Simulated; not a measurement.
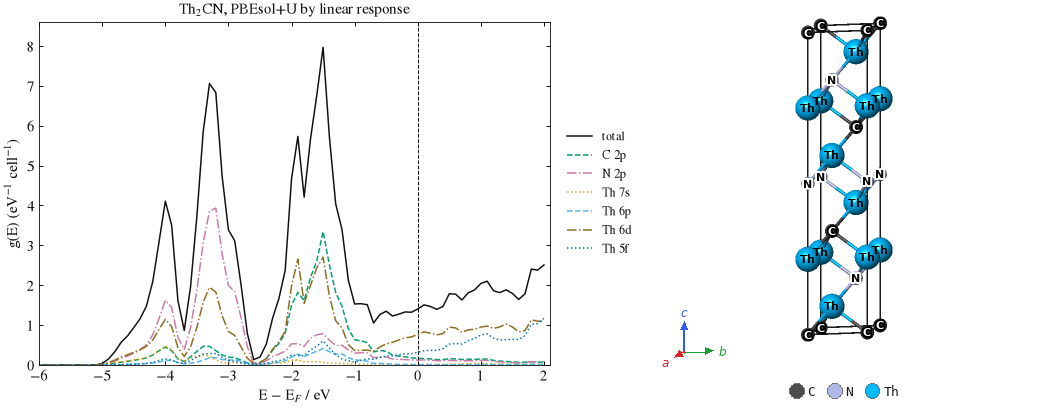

Density of states, beside the structure. Energies are counted from the Fermi level. The partial curves are projected on Löwdin-orthogonalised atomic shells.

System: Th$_{2}$CN, space group R-3m (No. 166), 4 atoms in the cell, Th2CN type.

```cif
data_structure
_symmetry_space_group_name_H-M 'P 1'
_symmetry_Int_Tables_number 1
_cell_length_a 6.4423
_cell_length_b 6.4423
_cell_length_c 6.4423
_cell_angle_alpha 33.767
_cell_angle_beta 33.767
_cell_angle_gamma 33.767
_cell_volume 73.60
loop_
_atom_site_label
_atom_site_type_symbol
_atom_site_fract_x
_atom_site_fract_y
_atom_site_fract_z
_atom_site_occupancy
C1 C 0.00000 0.00000 0.00000 1
N1 N 0.50000 0.50000 0.50000 1
Th1 Th 0.24962 0.24962 0.24962 1
Th2 Th 0.75038 0.75038 0.75038 1
```

Level of theory: DFT PBEsol+U by linear response, scalar-relativistic, plane waves, PAW, no spin polarisation, 8×8×8 k mesh, 420 eV cutoff, Gaussian smearing of 0.05 eV.

Question: Metal or insulator, and how many states lie at the Fermi level?

Answer: It is a metal. The density of states at the Fermi level is about 1.4 per eV and cell (mean within 0.25 eV), or 0.35 per atom.

Question: Which states dominate at the Fermi level?

Answer: By projected weight, the states within 0.3 eV of the Fermi level are Th 6d (55 %), Th 5f (25 %) and C 2p (15 %).

The electron count is odd and the run has no spin polarisation, so a magnetic state may lie lower. Spin-orbit coupling is left out, which matters for Th.

Time and hardware: the run behind this (4 atoms in its input) took 51 s (wall time) on 4 threads of Arm Neoverse V2, with a peak memory of 0.93 GiB. Command: `dft run input.yaml --threads 4 --pin off --max-ram 6144MiB --backend cpu --events-out ev --progress --plain --runs-dir out`. The host was shared with other jobs. The program was a development build.
